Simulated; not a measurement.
# AlAs: single-point calculation

AlAs (F-43m, 32 atoms in the cell), computed with DFT, PBE, plane waves, PAW, no spin polarisation.

The structure derives from a Materials Project entry.

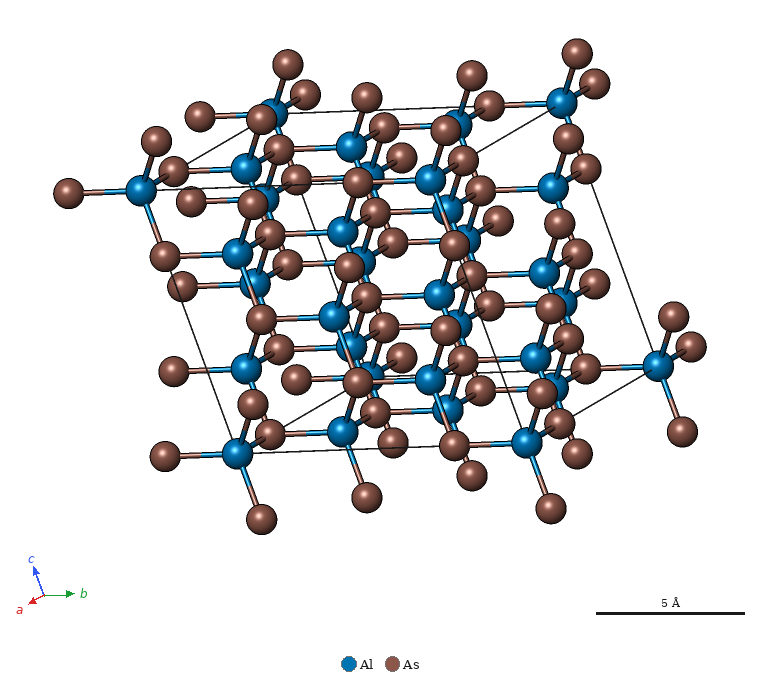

Figure 1. The structure (ball-and-stick view of the cell of the calculation, seen at an oblique angle; bonded neighbours outside the cell are drawn too).

Input:
```yaml
crystal:
  lattice:
    - [-5.7279123196, 5.7279123196, -5.7279123196]
    - [-5.7279123196, -5.7279123196, 5.7279123196]
    - [5.7279123196, 5.7279123196, 5.7279123196]
  atoms:
    - { symbol: Al, position: [0.75, 0.75, 0.5] }
    - { symbol: Al, position: [0.5, 0.0, 0.5] }
    - { symbol: Al, position: [0.5, 0.75, 0.75] }
    - { symbol: Al, position: [0.25, 0.25, 0.5] }
    - { symbol: Al, position: [0.25, 0.0, 0.75] }
    - { symbol: Al, position: [0.25, 0.75, 0.0] }
    - { symbol: Al, position: [0.0, 0.5, 0.5] }
    - { symbol: Al, position: [0.0, 0.25, 0.75] }
    - { symbol: Al, position: [0.0, 0.0, 0.0] }
    - { symbol: Al, position: [0.0, 0.75, 0.25] }
    - { symbol: Al, position: [0.75, 0.5, 0.75] }
    - { symbol: Al, position: [0.75, 0.25, 0.0] }
    - { symbol: Al, position: [0.75, 0.0, 0.25] }
    - { symbol: Al, position: [0.5, 0.5, 0.0] }
    - { symbol: Al, position: [0.5, 0.25, 0.25] }
    - { symbol: Al, position: [0.25, 0.5, 0.25] }
    - { symbol: As, position: [0.0, 0.0, 0.75] }
    - { symbol: As, position: [0.75, 0.25, 0.75] }
    - { symbol: As, position: [0.75, 0.0, 0.0] }
    - { symbol: As, position: [0.5, 0.5, 0.75] }
    - { symbol: As, position: [0.5, 0.25, 0.0] }
    - { symbol: As, position: [0.5, 0.0, 0.25] }
    - { symbol: As, position: [0.25, 0.75, 0.75] }
    - { symbol: As, position: [0.25, 0.5, 0.0] }
    - { symbol: As, position: [0.25, 0.25, 0.25] }
    - { symbol: As, position: [0.25, 0.0, 0.5] }
    - { symbol: As, position: [0.0, 0.75, 0.0] }
    - { symbol: As, position: [0.0, 0.5, 0.25] }
    - { symbol: As, position: [0.0, 0.25, 0.5] }
    - { symbol: As, position: [0.75, 0.75, 0.25] }
    - { symbol: As, position: [0.75, 0.5, 0.5] }
    - { symbol: As, position: [0.5, 0.75, 0.5] }
  symmetry: { detect: false }
basis:
  ecutwfc: 420
  xc_grid: 2
kpoints:
  mp_grid: { grid: [2, 2, 2], shift: [0.0, 0.0, 0.0] }
hamiltonian:
  xc: pbe
scf:
  occupations: { method: gaussian, width: 0.01 }
  initial_density: { chi_scale: 0.0 }
output:
  forces: true
  eigenvalues: true
  stress: true
```

Launch command:
```bash
dft run input.yaml --threads 4 --pin off --max-ram 8192MiB --backend cpu --events-out ev --progress --plain --runs-dir out
```

Log:
```
Engine: dft, aarch64-unknown-linux-gnu
Pseudopotentials: kind: paw
Pseudopotential: Al, paw, valence charge 3, recommended cutoff 420 eV (normal), Al.paw
Pseudopotential: As, paw, valence charge 15, recommended cutoff 420 eV (normal), As.paw
Functional definition: PBE
  parameter kappa = 0.804
  parameter beta = 0.06672455060314922
  exchange = pbe_x(kappa = kappa, mu = beta*pi^2/3)
  correlation = pbe_c(beta = beta)
Crystal: 32 atoms, lattice volume = 751.708 Å³
Basis set: ecut = 420 eV, 14771 PW (Γ), exchange–correlation on 144×144×144 points (8 copies of the dense FFT grid, shifted against one another)
Bands: 176, of which v1, the nominal top of the filled ones, is band 144 counted from 1 (143 counted from 0)
Symmetry: 1 space group operations
k-points: 8
Non-local potential: Al, projectors of the file, l = 0: 2, l = 1: 2, l = 2: 1
Non-local potential: As, projectors of the file, l = 0: 2, l = 1: 2, l = 2: 3, l = 3: 1
PAW form: soft (Blöchl's): semilocal exchange-correlation on the pseudo side does not see the compensation charge
PAW one-centre angular grid: Al, 110 points (default); XC on 64 Gauss nodes
PAW one-centre angular grid: As, 590 points (default); XC on 64 Gauss nodes
Initial density: superposition of atomic densities (chi_scale 0, normalization cell)
Initial wavefunctions: pseudopotential atomic-orbital guess
Functional: x = pbe(κ = 0.804, μ = 0.2195149727645171), c = pbe(β = 0.06672455060314922)
SCF iter   1: F=—  HF=-86317.014542 eV  |F-HF|=—  |Δ(HF+E_count)|=         —  Δρ=3.72e-2  dr2=1.41e1  ethr=3.10e-3  ⟨swp⟩=6.0  Hψ=5274  notcnv=0  defer=20
preconditioner: auto → Resta (q_TF=auto, 2.325 Å⁻¹)  ε∞=4.2  [insulator: Δε(μ)=1.958 eV  Ē_g=8.504 eV  σ=0.010 eV  W_gap=1.00  n_scr=140 (ndim 8)  ℏωp=15.3 eV  f_vac=0.000  D(μ)=0.00/eV (n_scr^D=0)  ε∞_Penn≈4.2]
SCF iter   2: F=—  HF=-86314.576827 eV  |F-HF|=—  |Δ(HF+E_count)|=    2.44e0  Δρ=2.14e-2  dr2=4.14e0  ethr=3.10e-3  ⟨swp⟩=2.0  Hψ=1825  notcnv=0  defer=209
SCF iter   3: F=—  HF=-86313.854477 eV  |F-HF|=—  |Δ(HF+E_count)|=   7.22e-1  Δρ=3.86e-3  dr2=1.49e-1  ethr=1.44e-3  ⟨swp⟩=3.0  Hψ=2398  notcnv=0  defer=209
SCF iter   4: F=—  HF=-86313.772243 eV  |F-HF|=—  |Δ(HF+E_count)|=   8.22e-2  Δρ=1.88e-3  dr2=2.91e-2  ethr=5.19e-5  ⟨swp⟩=2.9  Hψ=2426  notcnv=0  defer=129
automatic band count: iteration 4 solves 166 bands in place of 176: the levels show a gap, and the empty bands left out lie too high to hold charge; the band table lists the bands solved (type scf.n_extra_bands for more)
SCF iter   5: F=—  HF=-86313.796181 eV  |F-HF|=—  |Δ(HF+E_count)|=   2.39e-2  Δρ=4.31e-4  dr2=2.12e-3  ethr=1.01e-5  ⟨swp⟩=3.0  Hψ=1789  notcnv=0  defer=129
SCF iter   6: F=—  HF=-86313.799669 eV  |F-HF|=—  |Δ(HF+E_count)|=   3.49e-3  Δρ=7.52e-5  dr2=4.13e-5  ethr=7.36e-7  ⟨swp⟩=2.0  Hψ=1758  notcnv=0  defer=129
SCF iter   7: F=—  HF=-86313.799532 eV  |F-HF|=—  |Δ(HF+E_count)|=   1.37e-4  Δρ=9.69e-6  dr2=8.28e-7  ethr=1.43e-8  ⟨swp⟩=2.0  Hψ=2480  notcnv=0  defer=129
SCF iter   8: F=-86313.799533 eV  HF=-86313.799533 eV  |F-HF|=1.10e-7  |Δ(HF+E_count)|=   1.65e-6  Δρ=2.54e-6  dr2=8.25e-8  ethr=3.47e-11  ⟨swp⟩=11.0  Hψ=5790  notcnv=0
SCF 1 converged in 8 iterations: F = -86313.799533 eV  dr2 = 8.25e-8
  greatest PAW one-centre occupation: 0.999 electrons in one spin orbital (limit 2), on the As atom at site 23 (counted from 0), in its partial waves of l = 2
SCF converged after 8 iterations
Free energy (F): -86313.799533 eV
Harris-Foulkes:  -86313.799533 eV  (|F-HF|=1.10e-7)
Internal energy: -86313.799533 eV  (E = F + TS)
E sigma→0 (E₀):  -86313.799533 eV
Fermi energy:    6.738354 eV
--- Per-component energies (eV) ---
  E_band       = -4360.245726
  E_kinetic    = 2012.671211
  E_local      = -34253.337826  (includes V_loc(G=0)·N_el)
  E_nonlocal   = -10560.657824
  E_hartree    = 18262.976630
  E_xc         = -1898.203525
  E_vxc        = -1725.359421  (∫ρ·V_xc dr)
  E_paw        = -36848.886971  (= ΣΔE_a)
  E_vpaw       = 3640.483476  (= ΣTr[D̂ρ^β])
  E_aug_tail   = 0.000107  (compensation charges beyond the density's cutoff)
  E_ewald      = -23028.361335
  E_smearing   = -0.000000  (= −TS)
  E_closure    = -0.000000  (closes the sum)
  Σ components = -86313.799533   (vs F -86313.799533, Δ=0.00e0)
--- Forces (eV/Å), atoms counted from 1 ---
  atom   1  Al     0.00000099    -0.00000017    -0.00000007
  atom   2  Al    -0.00000091    -0.00000093    -0.00000040
  atom   3  Al    -0.00000047     0.00000022     0.00000101
  atom   4  Al    -0.00000032    -0.00000047    -0.00000029
  atom   5  Al     0.00000103     0.00000404    -0.00000161
  atom   6  Al    -0.00000217    -0.00000070     0.00000001
  atom   7  Al    -0.00000149     0.00000095     0.00000027
  atom   8  Al    -0.00000066    -0.00000157     0.00000058
  atom   9  Al     0.00000141    -0.00000040    -0.00000039
  atom  10  Al     0.00000135     0.00000046    -0.00000070
  atom  11  Al    -0.00000049    -0.00000206     0.00000060
  atom  12  Al    -0.00000022     0.00000044     0.00000041
  atom  13  Al     0.00000059     0.00000089     0.00000026
  atom  14  Al    -0.00000059     0.00000122     0.00000061
  atom  15  Al     0.00000142     0.00000006    -0.00000084
  atom  16  Al     0.00000052    -0.00000200     0.00000068
  atom  17  As     0.00000619     0.00000049     0.00000072
  atom  18  As     0.00000027    -0.00000025    -0.00000197
  atom  19  As    -0.00000097    -0.00000060    -0.00000371
  atom  20  As    -0.00000350     0.00000113    -0.00000195
  atom  21  As     0.00000151     0.00000128    -0.00000164
  atom  22  As     0.00000144    -0.00000130     0.00000211
  atom  23  As    -0.00000199    -0.00000087     0.00000367
  atom  24  As     0.00000094     0.00000014     0.00000122
  atom  25  As     0.00000197     0.00000192    -0.00000138
  atom  26  As    -0.00000264     0.00000070    -0.00000315
  atom  27  As    -0.00000182    -0.00000352     0.00000133
  atom  28  As    -0.00000243    -0.00000057    -0.00000086
  atom  29  As     0.00000096     0.00000071     0.00000023
  atom  30  As     0.00000148    -0.00000053    -0.00000040
  atom  31  As     0.00000103    -0.00000032     0.00000538
  atom  32  As    -0.00000235     0.00000178     0.00000016
  max |Σ_I F_I| component: 1.64e-7 eV/Å
--- Stress (GPa, compression-positive) ---
       -0.015769       0.000000      -0.000000
        0.000000      -0.015769      -0.000000
       -0.000000      -0.000000      -0.015769
  P = ⅓ Tr σ = -0.0158 GPa (-0.158 kbar)
--- Band table (eV; the first three rows and the last of 8) ---
  k-point 0: bands = ["-28.3851", "-28.3851", "-28.3851", "-28.3844", "-28.3844", "-28.3844", "-28.3841", "-28.3841", "-28.3841", "-28.3841", "-28.3841", "-28.3841", "-28.3841", "-28.3840", "-28.3840", "-28.3840", "-28.3840", "-28.3840", "-28.3838", "-28.3838", "-28.3838", "-28.3837", "-28.3837", "-28.3837", "-28.3837", "-28.3837", "-28.3837", "-28.3837", "-28.3837", "-28.3837", "-28.3836", "-28.3836", "-28.3836", "-28.3836", "-28.3836", "-28.3836", "-28.3836", "-28.3836", "-28.3836", "-28.3836",
      "-28.3835", "-28.3835", "-28.3828", "-28.3828", "-28.3828", "-28.3828", "-28.3828", "-28.3828", "-28.3755", "-28.3755", "-28.3755", "-28.3751", "-28.3751", "-28.3750", "-28.3750", "-28.3750", "-28.3750", "-28.3750", "-28.3749", "-28.3749", "-28.3749", "-28.3749", "-28.3749", "-28.3749", "-28.3749", "-28.3749", "-28.3749", "-28.3749", "-28.3749", "-28.3749", "-28.3749", "-28.3749", "-28.3748", "-28.3748", "-28.3748", "-28.3748", "-28.3748", "-28.3743", "-28.3743", "-28.3743",
      "-5.6830", "-4.4185", "-4.4185", "-4.4185", "-4.4185", "-4.4185", "-4.4185", "-4.4185", "-4.4185", "-4.4185", "-4.4185", "-4.4185", "-4.4185", "-3.8325", "-3.8324", "-3.8324", "0.6875", "0.6875", "0.6875", "1.5332", "1.5332", "1.5332", "1.5333", "1.5333", "1.5333", "1.5333", "1.5333", "1.5333", "1.5333", "1.5333", "1.5333", "3.2347", "3.2347", "3.2347", "3.2347", "3.2347", "3.2347", "3.2347", "3.2347", "3.2347",
      "3.2347", "3.2347", "3.2347", "3.8983", "3.8983", "3.8983", "3.8983", "3.8983", "3.8983", "5.1212", "5.1212", "5.1212", "5.1212", "5.1212", "5.1212", "5.1212", "5.1213", "5.1213", "5.1213", "5.1213", "5.1213", "5.9866", "5.9866", "5.9866", "7.4901", "7.4901", "7.4901", "7.7636", "8.2853", "8.2853", "8.2853", "9.3225", "9.3225", "9.3225", "9.3225", "9.3225", "9.3226", "9.3226", "9.3226", "9.3226",
      "9.3226", "9.3226", "9.3226", "10.2282", "10.2282", "10.2282"]
  k-point 1: bands = ["-28.3847", "-28.3847", "-28.3847", "-28.3847", "-28.3845", "-28.3845", "-28.3844", "-28.3844", "-28.3844", "-28.3843", "-28.3843", "-28.3843", "-28.3842", "-28.3842", "-28.3841", "-28.3841", "-28.3841", "-28.3841", "-28.3840", "-28.3840", "-28.3838", "-28.3837", "-28.3837", "-28.3837", "-28.3837", "-28.3837", "-28.3837", "-28.3837", "-28.3837", "-28.3836", "-28.3836", "-28.3836", "-28.3833", "-28.3833", "-28.3833", "-28.3833", "-28.3833", "-28.3832", "-28.3832", "-28.3832",
      "-28.3832", "-28.3832", "-28.3831", "-28.3831", "-28.3830", "-28.3830", "-28.3830", "-28.3830", "-28.3753", "-28.3753", "-28.3753", "-28.3753", "-28.3753", "-28.3752", "-28.3751", "-28.3751", "-28.3751", "-28.3751", "-28.3751", "-28.3750", "-28.3750", "-28.3750", "-28.3750", "-28.3750", "-28.3749", "-28.3749", "-28.3748", "-28.3748", "-28.3748", "-28.3747", "-28.3747", "-28.3747", "-28.3747", "-28.3747", "-28.3745", "-28.3745", "-28.3745", "-28.3745", "-28.3745", "-28.3745",
      "-5.3046", "-5.3046", "-4.6779", "-4.6779", "-4.6778", "-4.6778", "-4.1560", "-4.1560", "-4.1560", "-4.1560", "-4.1010", "-4.1010", "-4.1010", "-4.1010", "-3.8621", "-3.8621", "0.8650", "0.8650", "0.8650", "0.8650", "0.9270", "0.9270", "1.2673", "1.2673", "1.2673", "1.2673", "1.6388", "1.6388", "1.6388", "1.6388", "2.7234", "2.7234", "3.3928", "3.3928", "3.3928", "3.3928", "3.5362", "3.5362", "3.5362", "3.5363",
      "3.5620", "3.5620", "4.0357", "4.0357", "4.0358", "4.0358", "4.2555", "4.2555", "4.5098", "4.5098", "4.5098", "4.5098", "4.7070", "4.7070", "4.7070", "4.7070", "4.9246", "4.9246", "4.9246", "4.9246", "4.9777", "4.9777", "5.8253", "5.8253", "8.2491", "8.2491", "8.8047", "8.8047", "8.8047", "8.8047", "8.9494", "8.9494", "8.9494", "8.9494", "9.2308", "9.2308", "9.5716", "9.5716", "9.5716", "9.5716",
      "9.6534", "9.6534", "9.6534", "9.6534", "10.2066", "10.2066"]
  k-point 2: bands = ["-28.3847", "-28.3847", "-28.3847", "-28.3847", "-28.3846", "-28.3845", "-28.3844", "-28.3844", "-28.3844", "-28.3843", "-28.3843", "-28.3843", "-28.3842", "-28.3842", "-28.3841", "-28.3841", "-28.3841", "-28.3841", "-28.3840", "-28.3840", "-28.3838", "-28.3838", "-28.3837", "-28.3837", "-28.3837", "-28.3837", "-28.3837", "-28.3837", "-28.3837", "-28.3836", "-28.3836", "-28.3836", "-28.3833", "-28.3833", "-28.3833", "-28.3833", "-28.3833", "-28.3832", "-28.3832", "-28.3832",
      "-28.3832", "-28.3832", "-28.3831", "-28.3831", "-28.3830", "-28.3830", "-28.3830", "-28.3830", "-28.3753", "-28.3753", "-28.3753", "-28.3753", "-28.3753", "-28.3752", "-28.3751", "-28.3751", "-28.3751", "-28.3751", "-28.3751", "-28.3751", "-28.3751", "-28.3750", "-28.3750", "-28.3750", "-28.3749", "-28.3749", "-28.3748", "-28.3748", "-28.3748", "-28.3747", "-28.3747", "-28.3747", "-28.3747", "-28.3747", "-28.3745", "-28.3745", "-28.3745", "-28.3745", "-28.3745", "-28.3745",
      "-5.3046", "-5.3046", "-4.6779", "-4.6779", "-4.6778", "-4.6778", "-4.1560", "-4.1560", "-4.1560", "-4.1560", "-4.1010", "-4.1010", "-4.1010", "-4.1010", "-3.8621", "-3.8621", "0.8650", "0.8650", "0.8650", "0.8650", "0.9270", "0.9270", "1.2673", "1.2673", "1.2673", "1.2673", "1.6388", "1.6388", "1.6388", "1.6388", "2.7234", "2.7234", "3.3928", "3.3928", "3.3928", "3.3928", "3.5362", "3.5362", "3.5362", "3.5363",
      "3.5620", "3.5620", "4.0357", "4.0357", "4.0357", "4.0358", "4.2555", "4.2555", "4.5098", "4.5098", "4.5098", "4.5098", "4.7070", "4.7070", "4.7070", "4.7070", "4.9246", "4.9246", "4.9246", "4.9246", "4.9777", "4.9777", "5.8253", "5.8253", "8.2491", "8.2491", "8.8047", "8.8047", "8.8047", "8.8047", "8.9494", "8.9494", "8.9494", "8.9494", "9.2308", "9.2309", "9.5716", "9.5716", "9.5716", "9.5716",
      "9.6534", "9.6534", "9.6534", "9.6534", "10.2066", "10.2066"]
  k-point 7: bands = ["-28.3848", "-28.3848", "-28.3848", "-28.3847", "-28.3847", "-28.3847", "-28.3842", "-28.3842", "-28.3842", "-28.3842", "-28.3842", "-28.3842", "-28.3842", "-28.3841", "-28.3841", "-28.3841", "-28.3838", "-28.3838", "-28.3838", "-28.3838", "-28.3837", "-28.3837", "-28.3837", "-28.3837", "-28.3837", "-28.3837", "-28.3836", "-28.3836", "-28.3836", "-28.3836", "-28.3836", "-28.3836", "-28.3836", "-28.3836", "-28.3836", "-28.3836", "-28.3836", "-28.3836", "-28.3836", "-28.3836",
      "-28.3836", "-28.3835", "-28.3828", "-28.3828", "-28.3828", "-28.3828", "-28.3828", "-28.3828", "-28.3753", "-28.3753", "-28.3753", "-28.3753", "-28.3752", "-28.3752", "-28.3752", "-28.3752", "-28.3752", "-28.3752", "-28.3752", "-28.3751", "-28.3749", "-28.3749", "-28.3749", "-28.3749", "-28.3749", "-28.3749", "-28.3748", "-28.3748", "-28.3747", "-28.3747", "-28.3747", "-28.3746", "-28.3746", "-28.3746", "-28.3746", "-28.3746", "-28.3746", "-28.3746", "-28.3746", "-28.3745",
      "-4.9454", "-4.9454", "-4.9454", "-4.9454", "-4.9454", "-4.9453", "-4.3472", "-4.3472", "-4.3472", "-4.3472", "-3.8044", "-3.8044", "-3.8044", "-3.8044", "-3.8044", "-3.8044", "0.5805", "0.5805", "0.5805", "0.5805", "1.0028", "1.0028", "1.0028", "1.0028", "1.0028", "1.0028", "2.8017", "2.8017", "2.8017", "2.8017", "2.8017", "2.8017", "2.9500", "2.9500", "2.9500", "2.9500", "2.9500", "2.9500", "3.2886", "3.2886",
      "3.2886", "3.2886", "3.2886", "3.2886", "4.7005", "4.7005", "4.7005", "4.7005", "4.7005", "4.7005", "4.7005", "4.7005", "4.7005", "4.7005", "4.7005", "4.7005", "5.1898", "5.1898", "5.1898", "5.1898", "5.1898", "5.1898", "5.1898", "5.1898", "8.0040", "8.0040", "8.0040", "8.0040", "8.5731", "8.5731", "8.5731", "8.5731", "8.5731", "8.5731", "9.6812", "9.6812", "9.6812", "9.6812", "9.6812", "9.6812",
      "10.3030", "10.3030", "10.3030", "10.3030", "10.3030", "10.3030"]
```

Key numbers:

```tsv
quantity	value
outcome	converged
space group (tolerance 0.01 Å)	F-43m (216)
electrons treated	288
free energy	−86313.7995 eV
Fermi energy	6.738 eV
gap on the k-point mesh	1.50 eV
pressure	−0.02 GPa
largest force (length of the vector)	under 0.001 eV/Å
hardware	4 threads of Arm Neoverse N1, 16 GiB of memory available, shared host
wall time	29 s (CPU time 1.9 min)
peak memory	3.1 GiB
```

Remarks:

Settings chosen away from the usual ones: crystal.symmetry set to {"detect": false}; scf.initial_density.chi_scale set to 0.0.
